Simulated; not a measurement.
# Geometry relaxation, with input and output: CH8SSi3

CH8SSi3, SMILES [SiH3]C1([SiH3])[SiH2]S1, computed with RKS PBE-D4/def2-SVP.

The geometry: force-field start. Figures and captions count atoms from 1; the log counts them from 0 in places.

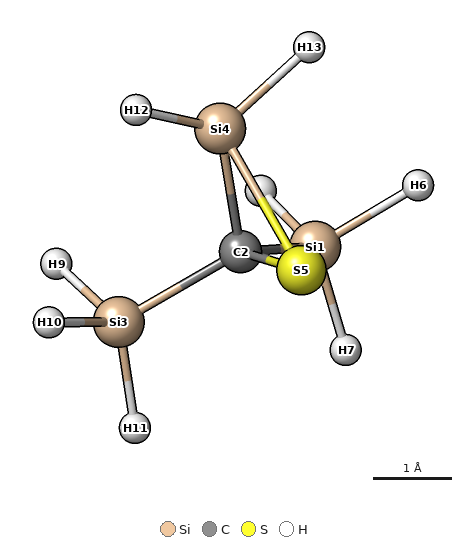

Fig. 1: The structure as given in the input (ball-and-stick view, seen at a tilt; atoms are numbered from 1 in the order of the input). Bond lengths as drawn: C–S 1.70 Å, C–Si 1.81 to 1.85 Å, H–Si 1.44 to 1.56 Å and S–Si 2.20 Å.

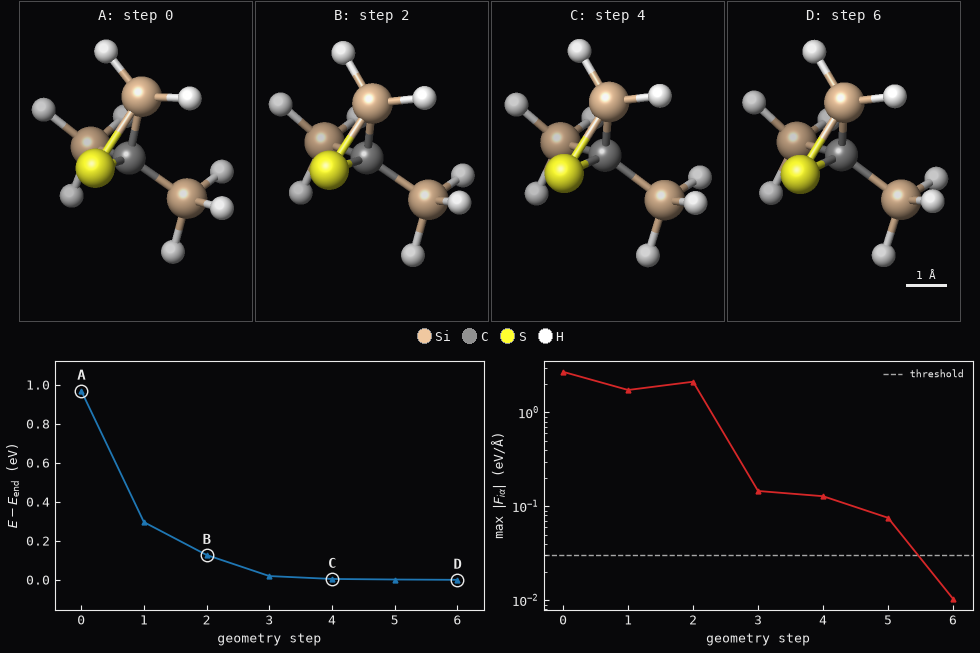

Fig. 2: Frames of the relaxation (ball-and-stick view, seen at a tilt) above the curves, on which the letters mark them (the first geometry is step 0 here and step 1 in the log).

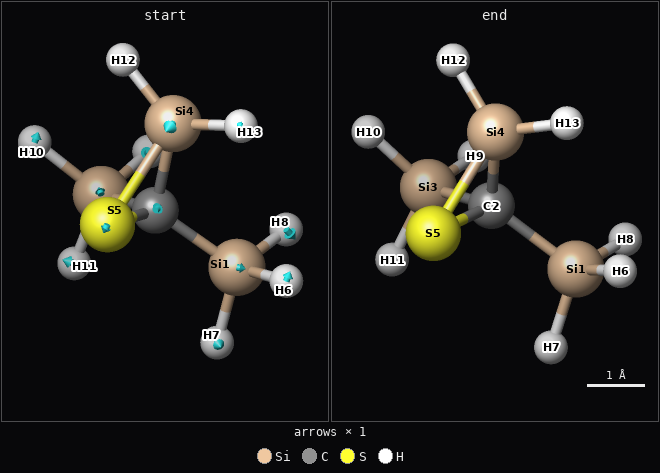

Fig. 3: Before (left) and after (right) the relaxation, at one scale (ball-and-stick view, seen at a tilt). The teal arrows give the displacements, at true length. The energy falls by 0.970 eV in 6 geometry steps. Largest force component: 2.7 eV/Å at the start, 0.01 eV/Å at the end. Si4 moves most after the best rigid fit: 0.32 Å. Largest moves by element: Si 0.32 Å, H 0.28 Å, C 0.21 Å, S 0.18 Å. Distances before and after: C2–S5 1.704 → 1.931 Å, Si4–S5 2.202 → 2.124 Å, Si1–C2 1.813 → 1.889 Å, Si1–H8 1.442 → 1.508 Å. Among the angles that change: S5–Si4–H13 103.5° → 118.3°, Si1–C2–Si3 108.7° → 118.9°, S5–Si4–H12 108.4° → 118.4°. (Atoms are counted from 1 in the order of the input.)

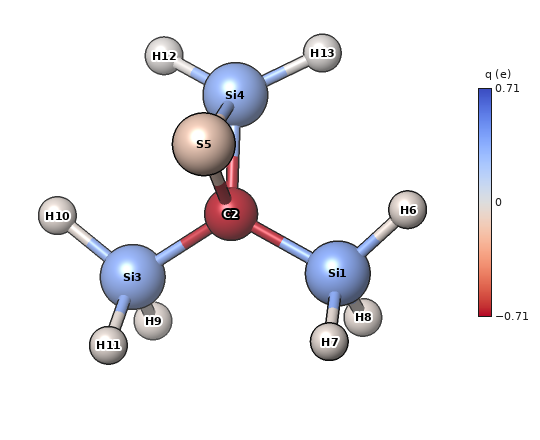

Fig. 4: Mulliken charges, as the colour of each atom (ball-and-stick view, seen at a tilt; atoms are numbered from 1 in the order of the input). By element: Si +0.36 to +0.38, C −0.67, S −0.13 and H −0.05 to −0.02 e.

The input that produced these results follows, with the program's output.

The input:
```yaml
crystal:
  periodic: [false, false, false]
  atoms:
    - {symbol: Si, position_ang: [-1.618700, 0.067100, -0.501500]}
    - {symbol: C, position_ang: [0.170200, 0.259300, -0.276900]}
    - {symbol: Si, position_ang: [0.947500, -1.415000, -0.268500]}
    - {symbol: Si, position_ang: [0.703700, 1.300100, 1.126700]}
    - {symbol: S, position_ang: [0.991600, 1.540800, -1.043500]}
    - {symbol: H, position_ang: [-2.341600, 1.449500, -0.477800]}
    - {symbol: H, position_ang: [-1.974800, -0.556200, -1.789500]}
    - {symbol: H, position_ang: [-2.206600, -0.672300, 0.588200]}
    - {symbol: H, position_ang: [0.416600, -2.206900, 0.896700]}
    - {symbol: H, position_ang: [2.443500, -1.326400, 0.014400]}
    - {symbol: H, position_ang: [0.743600, -2.148900, -1.503100]}
    - {symbol: H, position_ang: [2.000400, 1.196300, 1.748100]}
    - {symbol: H, position_ang: [-0.254900, 2.477800, 1.501700]}
basis:
  gaussian: {orbitals: def2-SVP}
hamiltonian: {xc: pbe, dispersion: d4}
relax: {f_tol: 0.03, max_steps: 200}
```

Run as:
```bash
dft run in.yaml --threads 4 --pin off --events-out ev --progress --plain --max-ram 10444MiB
```

What the program printed:
```
Functional definition: PBE
  name "PBE"
  cite "Perdew, Burke & Ernzerhof, Phys. Rev. Lett. 77, 3865 (1996) doi:10.1103/PhysRevLett.77.3865"
  parent pbe
  parameter kappa = 0.804
  parameter beta = 0.06672455060314922
  exchange = pbe_x(kappa = kappa, mu = beta*pi^2/3)
  correlation = pbe_c(beta = beta)
1415 factors; their error is unknown
mean field evaluation 1: about -35596.5431 eV, gradient 5.4e1 eV
mean field evaluation 2: about -35572.2347 eV, gradient 1.0e2 eV
mean field evaluation 4: about -35603.9278 eV, gradient 6.8e0 eV
mean field evaluation 8: about -35604.0849 eV, gradient 1.8e-1 eV
mean field evaluation 16: about -35603.9670 eV, gradient 7.4e-5 eV
mean field -35603.96696580 eV, -1308.4216527576 hartree, gradient 1.5e-5 eV, S^2 0.000000; 0 other end points of the search recorded, 0 dependent functions left out
the calculation of the forces begins
reference -35603.96700597 eV, -1308.4216542339 hartree; 36, 36 occupied and 90, 90 virtual orbitals, 1415 factors
relax step   1: F+E_penalty+E_count = -35604.42302365 eV  Δ(F+E_penalty+E_count) = +0.000e0 eV  max|allowed force component| = 2.709e0 eV/Å  Δτ_max = 0.0000 Å  (27 SCF iters, accepted)
these checks for a lower state are left out or cut short: starts, cluster_reference, orbital_swaps, neighbouring_geometries, increment
1415 factors; their error is unknown
mean field -35604.64773606 eV, -1308.4466706032 hartree, gradient 1.7e-5 eV, S^2 0.000000; 0 other end points of the search recorded, 0 dependent functions left out
the calculation of the forces begins
reference -35604.64777713 eV, -1308.4466721123 hartree; 36, 36 occupied and 90, 90 virtual orbitals, 1415 factors
relax step   2: F+E_penalty+E_count = -35605.09682616 eV  Δ(F+E_penalty+E_count) = -6.738e-1 eV  max|allowed force component| = 1.736e0 eV/Å  Δτ_max = 0.1695 Å  (30 SCF iters, accepted)
these checks for a lower state are left out or cut short: starts, cluster_reference, orbital_swaps, neighbouring_geometries, increment
1415 factors; their error is unknown
mean field evaluation 32: about -35604.8213 eV, gradient 2.1e-5 eV
mean field -35604.82131280 eV, -1308.4530494308 hartree, gradient 2.1e-5 eV, S^2 0.000000; 0 other end points of the search recorded, 0 dependent functions left out
the calculation of the forces begins
reference -35604.82135439 eV, -1308.4530509590 hartree; 36, 36 occupied and 90, 90 virtual orbitals, 1415 factors
relax step   3: F+E_penalty+E_count = -35605.26522392 eV  Δ(F+E_penalty+E_count) = -1.684e-1 eV  max|allowed force component| = 2.126e0 eV/Å  Δτ_max = 0.1657 Å  (36 SCF iters, accepted)
these checks for a lower state are left out or cut short: starts, cluster_reference, orbital_swaps, neighbouring_geometries, increment
1415 factors; their error is unknown
mean field -35604.93252627 eV, -1308.4571364505 hartree, gradient 1.0e-5 eV, S^2 0.000000; 0 other end points of the search recorded, 0 dependent functions left out
the calculation of the forces begins
reference -35604.93256793 eV, -1308.4571379815 hartree; 36, 36 occupied and 90, 90 virtual orbitals, 1415 factors
relax step   4: F+E_penalty+E_count = -35605.37326741 eV  Δ(F+E_penalty+E_count) = -1.080e-1 eV  max|allowed force component| = 1.458e-1 eV/Å  Δτ_max = 0.0801 Å  (30 SCF iters, accepted)
these checks for a lower state are left out or cut short: starts, cluster_reference, orbital_swaps, neighbouring_geometries, increment
1415 factors; their error is unknown
mean field -35604.94631927 eV, -1308.4576433338 hartree, gradient 2.1e-5 eV, S^2 0.000000; 0 other end points of the search recorded, 0 dependent functions left out
the calculation of the forces begins
reference -35604.94636101 eV, -1308.4576448678 hartree; 36, 36 occupied and 90, 90 virtual orbitals, 1415 factors
relax step   5: F+E_penalty+E_count = -35605.38813051 eV  Δ(F+E_penalty+E_count) = -1.486e-2 eV  max|allowed force component| = 1.283e-1 eV/Å  Δτ_max = 0.0759 Å  (29 SCF iters, accepted)
these checks for a lower state are left out or cut short: starts, cluster_reference, orbital_swaps, neighbouring_geometries, increment
1415 factors; their error is unknown
mean field -35604.94926736 eV, -1308.4577516742 hartree, gradient 1.9e-5 eV, S^2 0.000000; 0 other end points of the search recorded, 0 dependent functions left out
the calculation of the forces begins
reference -35604.94930906 eV, -1308.4577532065 hartree; 36, 36 occupied and 90, 90 virtual orbitals, 1415 factors
relax step   6: F+E_penalty+E_count = -35605.39094360 eV  Δ(F+E_penalty+E_count) = -2.813e-3 eV  max|allowed force component| = 7.553e-2 eV/Å  Δτ_max = 0.0796 Å  (29 SCF iters, accepted)
these checks for a lower state are left out or cut short: starts, cluster_reference, orbital_swaps, neighbouring_geometries, increment
1415 factors; their error is unknown
mean field -35604.95105286 eV, -1308.4578172901 hartree, gradient 2.1e-5 eV, S^2 0.000000; 0 other end points of the search recorded, 0 dependent functions left out
the calculation of the forces begins
reference -35604.95109464 eV, -1308.4578188253 hartree; 36, 36 occupied and 90, 90 virtual orbitals, 1415 factors
relax step   7: F+E_penalty+E_count = -35605.39258261 eV  Δ(F+E_penalty+E_count) = -1.639e-3 eV  max|allowed force component| = 1.038e-2 eV/Å  Δτ_max = 0.0198 Å  (31 SCF iters, accepted)
1415 factors; their error is unknown
mean field evaluation 64: about -35598.1349 eV, gradient 5.1e1 eV
mean field -35604.95105286 eV, -1308.4578172901 hartree, gradient 2.1e-5 eV, S^2 0.000000; 1 other end points of the search recorded, 0 dependent functions left out
the calculation of the forces begins
reference -35604.95109464 eV, -1308.4578188253 hartree; 36, 36 occupied and 90, 90 virtual orbitals, 1415 factors
Total energy: -35605.39262438 eV, -1308.4740447441 hartree
Atom 0 at    -1.768784     0.117437    -0.460449 Å, force    -0.000876    -0.008735     0.000404 eV/Å
Atom 1 at     0.092777     0.130648    -0.137176 Å, force    -0.004131    -0.010375    -0.006328 eV/Å
Atom 2 at     1.037280    -1.505668    -0.170126 Å, force    -0.007478    -0.002612     0.002306 eV/Å
Atom 3 at     0.786131     1.515309     0.906046 Å, force     0.002536     0.003858     0.006570 eV/Å
Atom 4 at     0.978807     1.470417    -1.209164 Å, force     0.001799     0.001693    -0.002839 eV/Å
Atom 5 at    -2.317297     1.508457    -0.298387 Å, force    -0.001450     0.002158     0.000505 eV/Å
Atom 6 at    -2.050304    -0.368667    -1.856041 Å, force     0.001023     0.000395     0.001119 eV/Å
Atom 7 at    -2.447778    -0.804704     0.520308 Å, force     0.000670     0.003244    -0.002932 eV/Å
Atom 8 at     0.423904    -2.465982     0.817299 Å, force     0.002620     0.002322    -0.004156 eV/Å
Atom 9 at     2.475094    -1.263262     0.198625 Å, force     0.003077    -0.000590     0.000125 eV/Å
Atom 10 at     0.971999    -2.115978    -1.543603 Å, force    -0.000787     0.001154     0.001139 eV/Å
Atom 11 at     2.001197     1.247141     1.735810 Å, force     0.005615     0.001677     0.002228 eV/Å
Atom 12 at    -0.162526     2.500052     1.511858 Å, force    -0.002618     0.005811     0.001858 eV/Å
Dipole moment:     0.002675     0.063955     0.332076 e Å
```

Trajectory as extended XYZ (Å, eV, eV/Å), 7 frames, from step=1 to step=7:
```
13
Properties=species:S:1:pos:R:3:forces:R:3 step=1 energy=-35604.42302
Si   -1.6187    0.0671   -0.5015   -1.9379   1.7987  -0.4791
C     0.1702    0.2593   -0.2769   -0.8755  -2.6896   1.2224
Si    0.9475   -1.4150   -0.2685    1.3292  -0.6627   1.2240
Si    0.7037    1.3001    1.1267   -1.0955   2.2353  -0.5629
S     0.9916    1.5408   -1.0435    1.7723   2.7088  -1.3299
H    -2.3416    1.4495   -0.4778    0.4685  -0.5927  -0.0387
H    -1.9748   -0.5562   -1.7895    0.0119  -0.3107  -0.4977
H    -2.2066   -0.6723    0.5882   -0.4259  -0.8384   0.8830
H     0.4166   -2.2069    0.8967   -0.2131  -0.1034  -0.0593
H     2.4435   -1.3264    0.0144   -0.2475   0.1223  -0.1803
H     0.7436   -2.1489   -1.5031   -0.1879  -0.4338  -0.9056
H     2.0004    1.1963    1.7481    0.7639  -0.2827   0.6333
H    -0.2549    2.4778    1.5017    0.6375  -0.9510   0.0907
13
Properties=species:S:1:pos:R:3:forces:R:3 step=2 energy=-35605.09683
Si   -1.6770    0.1061   -0.4843   -0.6991   0.4430  -0.3883
C     0.1655    0.2461   -0.2943   -0.7234  -1.7357   1.3118
Si    0.9863   -1.4430   -0.2186    0.3898  -0.2336   0.2323
Si    0.7361    1.4271    1.0192    0.0252   0.8990  -0.5332
S     1.0134    1.5419   -1.1467    0.9687   1.6117  -0.3966
H    -2.3183    1.4838   -0.4713    0.1013  -0.2063   0.0515
H    -1.9873   -0.5488   -1.7951   -0.0732  -0.0456  -0.1427
H    -2.2460   -0.7364    0.6030   -0.1190  -0.1594   0.2486
H     0.3667   -2.2607    0.8933    0.0648   0.0505  -0.0586
H     2.4748   -1.2853    0.0116   -0.1592  -0.0085   0.0331
H     0.7792   -2.1672   -1.5007   -0.0241  -0.1620  -0.2930
H     1.9778    1.1654    1.8066   -0.0689  -0.0678   0.0487
H    -0.2507    2.4362    1.5921    0.3170  -0.3852  -0.1135
13
Properties=species:S:1:pos:R:3:forces:R:3 step=3 energy=-35605.26522
Si   -1.7463    0.1329   -0.4750   -0.1367   0.0956  -0.1698
C     0.1187    0.1576   -0.2375   -0.1176  -0.2357   0.2962
Si    1.0373   -1.4891   -0.1872    0.1346  -0.0292  -0.0267
Si    0.7696    1.4785    0.8914   -0.2527   0.1768   1.8553
S     1.0183    1.5757   -1.1153    0.3189   0.1078  -2.1260
H    -2.3014    1.5318   -0.3459    0.0442  -0.0974  -0.0141
H    -2.0854   -0.4205   -1.8321   -0.0525   0.0179  -0.0186
H    -2.3706   -0.7496    0.5707   -0.0095  -0.0349   0.0349
H     0.4404   -2.3727    0.8829   -0.0056   0.0580  -0.0496
H     2.4909   -1.2382    0.1346   -0.0812  -0.0272  -0.0342
H     0.9264   -2.1977   -1.5074    0.0291  -0.0340  -0.0360
H     1.9519    1.1452    1.7327    0.0636   0.0241   0.1659
H    -0.2292    2.4112    1.5032    0.0652  -0.0220   0.1227
13
Properties=species:S:1:pos:R:3:forces:R:3 step=4 energy=-35605.37327
Si   -1.7460    0.1209   -0.4966   -0.0249   0.0177   0.0867
C     0.1231    0.1726   -0.2071   -0.0658  -0.1419   0.0064
Si    1.0356   -1.4869   -0.2059    0.0206   0.0327   0.0827
Si    0.7786    1.5055    0.9313   -0.0101  -0.0872  -0.1458
S     1.0247    1.5498   -1.1892    0.0205   0.0425   0.1456
H    -2.3170    1.5067   -0.3810    0.0061   0.0261  -0.0212
H    -2.0999   -0.4528   -1.8446    0.0693   0.0234   0.0258
H    -2.3614   -0.7451    0.5746   -0.0154  -0.0181  -0.0427
H     0.4410   -2.3486    0.8785   -0.0141  -0.0408  -0.0282
H     2.4914   -1.2654    0.1033    0.0000   0.0106  -0.0330
H     0.9024   -2.2058   -1.5239   -0.0032   0.0689   0.0205
H     1.9470    1.1744    1.8071    0.0237   0.0283  -0.0633
H    -0.1990    2.4400    1.5685   -0.0068   0.0378  -0.0335
13
Properties=species:S:1:pos:R:3:forces:R:3 step=5 energy=-35605.38813
Si   -1.7594    0.1235   -0.4769   -0.0274  -0.0194   0.0192
C     0.1002    0.1391   -0.1558   -0.0014  -0.0260   0.0194
Si    1.0394   -1.4973   -0.1858    0.0130  -0.0336   0.0122
Si    0.7751    1.5004    0.9304    0.0122   0.0252  -0.1283
S     0.9939    1.4882   -1.1896    0.0404   0.0948   0.0345
H    -2.3100    1.5164   -0.3517    0.0067   0.0208   0.0007
H    -2.0622   -0.4100   -1.8500    0.0236   0.0073  -0.0159
H    -2.4216   -0.7645    0.5409   -0.0484  -0.0374   0.0258
H     0.4515   -2.4172    0.8480   -0.0192  -0.0663   0.0388
H     2.4904   -1.2597    0.1301   -0.0020   0.0173   0.0024
H     0.9262   -2.1549   -1.5338   -0.0023   0.0227  -0.0171
H     1.9802    1.2286    1.7710    0.0240  -0.0204   0.0053
H    -0.1833    2.4728    1.5381   -0.0192   0.0148   0.0028
13
Properties=species:S:1:pos:R:3:forces:R:3 step=6 energy=-35605.39094
Si   -1.7701    0.1148   -0.4587    0.0362   0.0670  -0.0399
C     0.0930    0.1302   -0.1433   -0.0272   0.0089   0.0059
Si    1.0351   -1.5076   -0.1669    0.0561   0.0755  -0.0448
Si    0.7875    1.5139    0.9007   -0.0184  -0.0216   0.0253
S     0.9768    1.4794   -1.2137   -0.0227  -0.0754   0.0177
H    -2.3062    1.5112   -0.2959   -0.0232  -0.0125  -0.0040
H    -2.0512   -0.3683   -1.8554   -0.0154  -0.0053   0.0050
H    -2.4525   -0.8016    0.5228    0.0014  -0.0153   0.0111
H     0.4267   -2.4686    0.8207   -0.0142  -0.0007   0.0078
H     2.4692   -1.2457    0.2055    0.0057  -0.0383  -0.0036
H     0.9773   -2.1157   -1.5415    0.0024  -0.0181   0.0059
H     1.9993    1.2297    1.7302    0.0065   0.0269   0.0045
H    -0.1645    2.4934    1.5106    0.0129   0.0091   0.0092
13
Properties=species:S:1:pos:R:3:forces:R:3 step=7 energy=-35605.39258
Si   -1.7688    0.1174   -0.4604   -0.0009  -0.0087   0.0004
C     0.0928    0.1306   -0.1372   -0.0041  -0.0104  -0.0063
Si    1.0373   -1.5057   -0.1701   -0.0075  -0.0026   0.0023
Si    0.7861    1.5153    0.9060    0.0025   0.0039   0.0066
S     0.9788    1.4704   -1.2092    0.0018   0.0017  -0.0028
H    -2.3173    1.5085   -0.2984   -0.0014   0.0022   0.0005
H    -2.0503   -0.3687   -1.8560    0.0010   0.0004   0.0011
H    -2.4478   -0.8047    0.5203    0.0007   0.0032  -0.0029
H     0.4239   -2.4660    0.8173    0.0026   0.0023  -0.0042
H     2.4751   -1.2633    0.1986    0.0031  -0.0006   0.0001
H     0.9720   -2.1160   -1.5436   -0.0008   0.0012   0.0011
H     2.0012    1.2471    1.7358    0.0056   0.0017   0.0022
H    -0.1625    2.5001    1.5119   -0.0026   0.0058   0.0019
```

Key numbers:

```csv
quantity,value
outcome,converged
total energy,−35605.3926 eV
mean-field energy,−35604.9511 eV
dispersion energy,−0.4415 eV
SCF solution under orbital rotations,stable
largest force (length of the vector) at the end,0.013 eV/Å
dipole moment,1.62 D
hardware,"4 threads of Arm Neoverse V2, 23 GiB of memory available, shared host"
wall time,12 s (CPU time 43 s)
peak memory,0.17 GiB
```
